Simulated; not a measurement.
# Ca₃Co₂O₆: which moments are parallel?

Ca₃Co₂O₆, trigonal, space group R3̄c (No. 167). Collinear spins, PBEsol+U. Arrows show the moments; their direction in space is only a way to draw them. Other atoms are drawn small. Thin lines mark a cell that repeats in the calculation.

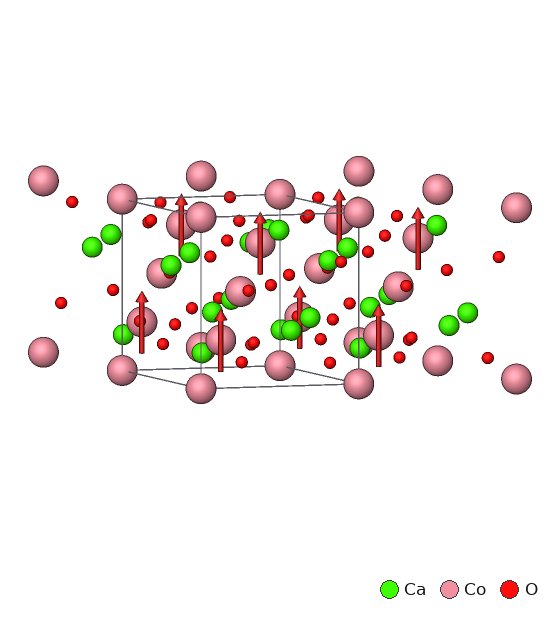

Two of the four Co atoms in this cell carry 2.86 μB each, as the program attributes them to the atoms. Weaker moments, up to 0.15 μB on O, have no arrow. All Co moments point the same way: the order is ferromagnetic. One run doesn't tell whether another order has a lower energy.

Cost of the run (SCF, PBEsol+U, spin-polarised, Ca3Co2O6, 22 atoms, k-mesh 6×6×6, cutoff 420 eV): 11 s of wall time on 1 × NVIDIA GB200 (shared by up to 2 runs) with 32 threads of Arm Neoverse V2, shared host.
